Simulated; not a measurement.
# HfO2 (P2_1/c): V_Hf, q = 0, part 2 of 2

Aim: the structure, spin and electronic states of V_Hf in HfO2 (P2_1/c) with charge 0. The model is a cell of 96 host atoms with 1 Hf taken out.

Plane-wave PAW DFT, r2SCAN; relaxation and single points of a defect supercell.

So far: Set-up; Relaxation, r2SCAN.

### 3. Single point

Level of this step: plane-wave PAW DFT, r2SCAN; single point of a neutral defect supercell on the structure relaxed with r2SCAN; PAW set soft_1.

The relaxed structure is kept and the sampling changed to a 2×2×2 shifted mesh. This run also reports how far each state near the gap is spread.

The sampling is now a 2×2×2 shifted mesh.

File q0.point/input.yaml:

```yaml
crystal:
  checkpoint: "../q0.relax_smeared.run"
  host: checkpoint
basis:
  ecutwfc: 500
  xc_grid: 2
hamiltonian:
  xc: r2scan
  pseudopotentials: { kind: paw, paw: { folder: soft_1 } }
kpoints:
  mp_grid: { grid: [2, 2, 2], shift: [0.5, 0.5, 0.5] }
scf:
  occupations: { method: fermi_dirac, width: 0.01 }
  max_iter: 100
output:
  forces: true
  eigenvalues: true
  charged_corrections:
    epsilon: [[5.04, 0.0, 0.14], [0.0, 5.07, 0.0], [0.14, 0.0, 4.75]]
    static_epsilon: [[20.65, 0.0, 1.35], [0.0, 18.84, 0.0], [1.35, 0.0, 15.26]]
    defect_position: [0.638089, 0.520914, 0.604131]
  eigenstates: { localisation: true }
  populations: true
  band_densities: [{ bands: [v1, v1] }, { bands: [c1, c1] }]
  write_density: true
  write_potential: true
  volumetric_format: npy
  elf: true
checkpoint:
  read: "../q0.relax_smeared.run"
  write: "../q0.point.run"
  compress: false
  write_wavefunctions: false
  write_every: 100000
```

Started as:

```
> dft run input.yaml --threads 10 --pin off --max-ram 37683MiB --backend cuda --events-out ev --progress --plain --runs-dir out
```

Numbers of over 12 decimals in the logs are rounded to 6 here.

The program printed:

```text
[...]
crystal.checkpoint: the structure is that of <dir>, a `relax` run, at its step 11: its result, under r2scan at a charge of 0 e; 95 atoms read, 0 with a starting moment; crystal.structure_sha256 for this input is
[...]
GPU FFT provider: cuFFT
GPU libraries: cuBLAS 13.8.2, cuFFT 12.4.0, cuSOLVER 12.3.4
Crystal: 95 atoms, lattice volume = 1107.655 Å³
Basis set: ecut = 500 eV, 28081 PW (Γ), exchange–correlation on 150×160×160 points (8 copies of the dense FFT grid, shifted against one another)
Bands: 714, of which v1, the nominal top of the filled ones, is band 595 counted from 1 (594 counted from 0)
Symmetry: 1 space group operations
[...]
k-points: 4 of 8 (time reversal used)
[...]
GPU buffer pool allocated for 480000 grid points (all kernels)
[...]
SCF iter  14: F=-524316.340857 eV  HF=-524316.340857 eV  |F-HF|=4.12e-8  |Δ(HF+E_count)|=   8.73e-9  Δρ=1.80e-6  dr2=4.68e-8  dr2_τ=2.11e-9  ethr=8.40e-12  ⟨swp⟩=9.5  Hψ=19351  notcnv=0
SCF 1 converged in 14 iterations: F = -524316.340857 eV  dr2 = 4.68e-8
[...]
SCF converged after 14 iterations
Free energy (F): -524316.340857 eV
[...]
Internal energy: -524316.329239 eV  (E = F + TS)
E sigma→0 (E₀):  -524316.335048 eV
Entropy (-TS):   -0.011619 eV (-0.122 meV/atom)
Fermi energy:    11.971247 eV
[...]
--- Forces (eV/Å), atoms counted from 1 ---
  atom   1  Hf     0.00013717     0.00345385    -0.01615251
  atom   2  Hf     0.04397176    -0.00030753     0.00651998
  [... 19 atoms left out ...]
  atom  22  O      0.01039138     0.00553904    -0.03276465
  [... 30 atoms left out ...]
  atom  53  O      0.00951132     0.00575163     0.01009365
  [... 14 atoms left out ...]
  atom  68  O      0.01006598    -0.00562361     0.03893220
  [... 15 atoms left out ...]
  atom  84  O     -0.02956271    -0.01083122     0.02790365
  atom  85  Hf     0.04136237     0.00311678    -0.01665156
  [... 1 atom left out ...]
  atom  87  Hf     0.00534443    -0.01157657    -0.00551841
  [... 1 atom left out ...]
  atom  89  O      0.00367333     0.02521368    -0.03288412
  atom  90  O      0.01315799    -0.00130291     0.00572345
  [... 1 atom left out ...]
  atom  92  O     -0.00859853    -0.00556174     0.01016579
  [... 3 atoms left out ...]
  max |Σ_I F_I| component: 2.30e-3 eV/Å
--- Band table (eV) ---
[...]
[... further k-points left out ...]
--- Löwdin populations: 95 sites ---
  site symbol       q [e]
     0     Hf     24.4954
     1     Hf     24.4898
  [... 19 atoms left out ...]
    21      O      6.5027
  [... 30 atoms left out ...]
    52      O      6.6546
  [... 14 atoms left out ...]
    67      O      6.6427
  [... 15 atoms left out ...]
    83      O      6.5447
    84     Hf     24.4875
  [... 1 atom left out ...]
    86     Hf     24.4741
  [... 1 atom left out ...]
    88      O      6.6412
    89      O      6.6449
  [... 1 atom left out ...]
    91      O      6.5447
  [... 3 atoms left out ...]
  spilling = 0.002692 (of n_electrons = 1190.000000)
--- Band densities, each state counted as filled ---
  window                                       electrons  max residual (eV)  cut levels
  bands: [v1, v1]                               2.000000             3.6e-9           0
  bands: [c1, c1]                               2.000000             4.6e-8           0
```

It took 14 s on 1 × NVIDIA H100 80GB HBM3 with 10 threads of AMD EPYC 7R13 (Zen 3), shared host; peak memory 3.9 GiB; 66 s of CPU time.

Under r2SCAN at a 2×2×2 shifted mesh the largest force component on this structure is 0.08 eV/Å.

From eigenstates.tsv, first k-point; energies on the run's zero. The participation number counts the atoms that a state is spread over, of 95; bands count from 0.

| spin | band | energy (eV) | occupation | participation | largest share on | share |
| --- | --- | --- | --- | --- | --- | --- |
| both | 589 | 11.701 | 2.00 | 32.4 | O90 | 0.10 |
| both | 590 | 11.758 | 2.00 | 27.4 | O84 | 0.11 |
| both | 591 | 11.788 | 2.00 | 24.4 | O68 | 0.11 |
| both | 592 | 11.845 | 2.00 | 15.3 | O92 | 0.20 |
| both | 593 | 11.884 | 2.00 | 19.2 | O68 | 0.13 |
| both | 594 | 11.923 | 1.98 | 30.3 | O84 | 0.08 |
| both | 595 | 11.991 | 0.24 | 25.8 | O22 | 0.11 |
| both | 596 | 12.053 | 0.00 | 13.9 | O92 | 0.16 |
| both | 597 | 16.921 | 0.00 | 48.7 | Hf52 | 0.05 |
| both | 598 | 17.027 | 0.00 | 48.4 | Hf74 | 0.06 |
| both | 599 | 17.125 | 0.00 | 56.9 | Hf4 | 0.04 |

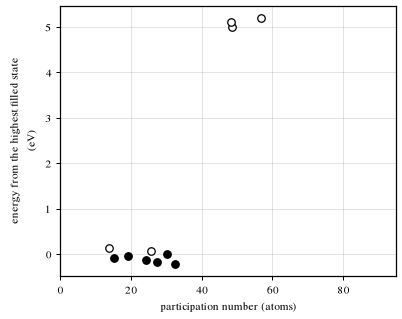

States next to the filling edge at the first k-point: energy against spread. Filled marks are occupied, open marks empty.

Löwdin populations of the atoms near the centre, and their excess over far atoms of the same element, which can also hold differences between inequivalent host sites (the log counts sites from 0):

| atom | distance from the centre (Å) | electrons | excess |
| --- | --- | --- | --- |
| O92 | 2.12 | 6.545 | -0.152 |
| O22 | 2.24 | 6.503 | -0.194 |
| O68 | 2.32 | 6.643 | -0.054 |
| O90 | 2.39 | 6.645 | -0.052 |
| O53 | 2.41 | 6.655 | -0.042 |
| O84 | 2.43 | 6.545 | -0.152 |
| O89 | 2.45 | 6.641 | -0.056 |
| Hf2 | 3.25 | 24.490 | -0.008 |

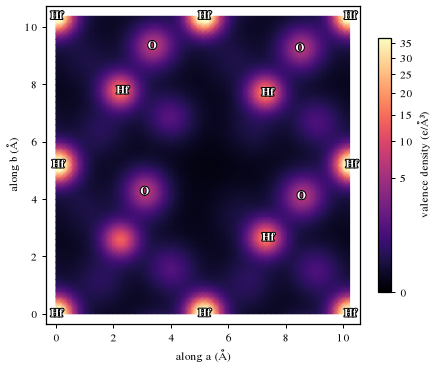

Valence density in the ab plane at fractional z = 0.604, through the centre, with atoms of Hf and O within 0.45 Å of it. It is the smooth field of the valence electrons, not physical close to the nuclei. The colour scale is stretched toward low values.

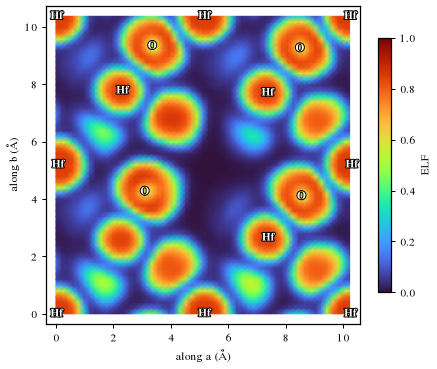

ELF in the ab plane at fractional z = 0.604, through the centre, with atoms of Hf and O within 0.45 Å of it. It is the smooth field of the valence electrons, not physical close to the nuclei.

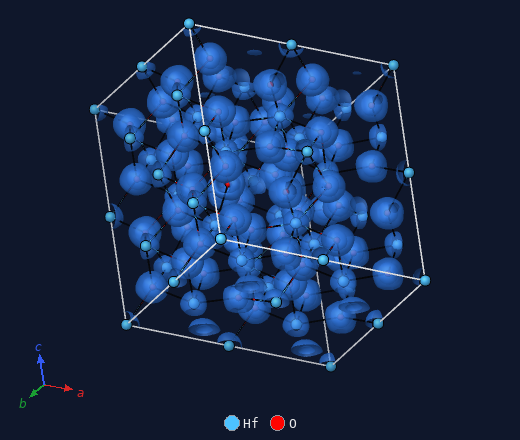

Surface of ELF = 0.79. Bonds to atoms that aren't drawn are left out.

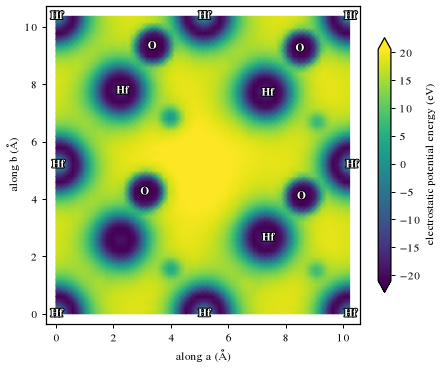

Electrostatic potential energy in the ab plane at fractional z = 0.604, through the centre, with atoms of Hf and O within 0.45 Å of it. With pseudopotentials it is smooth inside the atoms' cores, unlike the true potential.

From the caveats of place-levels on the r2SCAN run of this state at a 2×2×2 shifted mesh, each cut to its opening words:

- charge 0: its displacements don't fall off away from the defect: farther atoms stand 0.017 Å off the host's places

### 4. Results

```json
{
 "charge": "0",
 "total moment": "none, the run has no spin polarisation",
 "energy over the lowest state of this charge, uncorrected": "1.22 eV",
 "energy gained in the first finished relaxation of this state as set up": "3.28 eV, from the randomly displaced start",
 "largest displacement from the ideal sites": "0.37 Å",
 "atoms nearest to the centre": "O 2.12, O 2.24, O 2.32, O 2.39, O 2.41, O 2.43, O 2.45 Å",
 "states at the filling edge": "filled in part"
}
```

At charge 0 the cell relaxes by 3.28 eV from its start (a figure that depends in part on that start) in its first finished relaxation; after the last one (r2SCAN) atoms stand up to 0.37 Å from the ideal sites. place-levels (r2SCAN) holds charge 0 at 2 μB (lowest) and 0 μB (1.22 eV over the lowest), and puts (0/−1) at 0.12 eV above the valence top, with a gap of 4.60 eV. Another run of this charge, with another spin or start, lies 1.22 eV lower under r2SCAN at a 2×2×2 shifted mesh, so this is not the ground state. The energy fell by 3.275 eV from the randomly displaced start; against the sites as typed, O84 ends farthest off, by 0.37 Å. Under r2SCAN at a 2×2×2 shifted mesh, some levels at the filling edge are filled in part, under a smearing of 0.01 eV. Fixed occupations did not converge here, and a width of 0.01 eV did. What this leaves open: r2SCAN makes the gap too small and tends to spread out bound carriers; spin–orbit coupling, which can matter with heavy atoms, is left out.

[Logs are printed without paths, hosts, clocks, repeated set-up lines and the standing remarks that a program may print on its own settings, such as how far it seeks lower states.]

[Hosts, paths, dates, database ids (printed as entryN), source tags and the programs' standing remarks are cut or masked in the printed files.]

[A defect's name tells the site on which it was built; relaxed atoms can leave that site.]

[For some hosts the program warned that the k-mesh of the response run may be too coarse for force constants and the static dielectric constant; such warnings are not shown here.]
